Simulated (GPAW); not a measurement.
## Electronic structure of C in real space

```
C
1.0
     2.52210    0.00000    0.00000
    -1.26105    2.18420    0.00000
     0.00000    0.00000    4.11860
C
4
Cartesian
  1.2611 0.7281 3.8612
  0.0000 1.4561 1.8019
  1.2611 0.7281 2.3167
  0.0000 1.4561 0.2574
```

Space group P6₃/mmc; computed pressure about 3 GPa in this cell.

Level of theory: Kohn-Sham DFT of a periodic cell, PBE, GPAW PAW data sets (gpaw-data 1.2.1) in GPAW.

The density is the valence pseudo-density of a PAW calculation; it isn't the true density close to the nuclei.

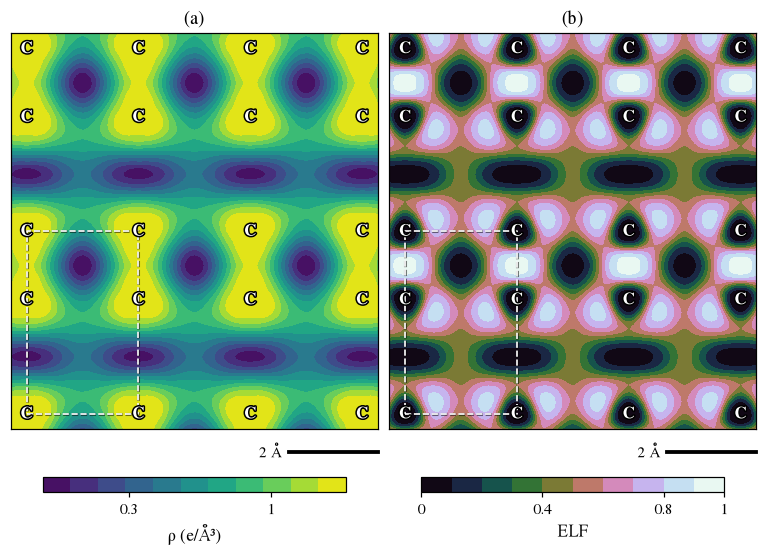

Figure 1. (a) valence pseudo-density; (b) ELF on the (010) plane of the conventional cell.

### Read the bonding off the picture.

The plane passes through C nuclei.
Atoms just off the plane (C, 0.7 Å away) can leave unmarked features too.
C–C (1.54 Å): ρ is about 1.6 e/Å³ halfway; the ELF peaks at about 0.95 between the atoms (a shared electron pair).
Between the atoms the lowest density in this plane is 0.14 e/Å³.

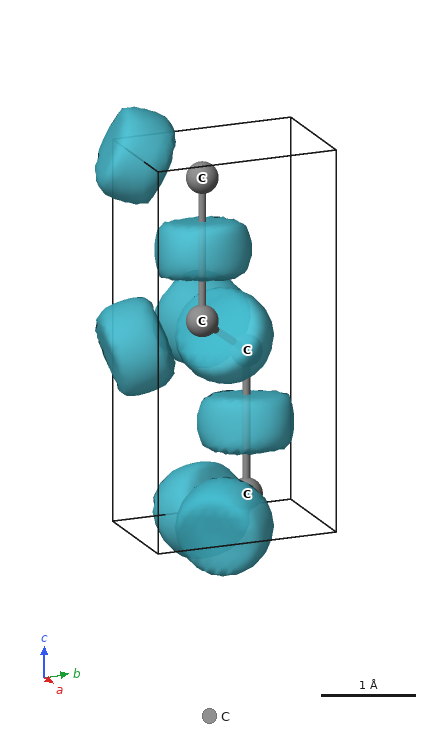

Figure 2. Isosurface of the ELF at 0.7 (cyan), seen slightly off an axis. Core shells and regions of very low density are left out. Sticks mark near contacts.

### Identify the bonds, lone pairs and shells in this picture.

The surface consists of eight regions between bonded C–C atoms (shared pairs), counted in one cell of 4 atoms. Any copies at cell faces, edges or corners count once.

### Does the calculation make it a metal, or give it a gap?

It is gapped, with a Kohn–Sham gap of 3.4 eV on the k-point mesh (the band edges may lie off the mesh, which would make the gap smaller).

Timing: the PBE single point behind this (4 atoms in its input) took 43 s of wall time on one thread of Arm Neoverse V1. The host was shared with other jobs, which can slow a run.
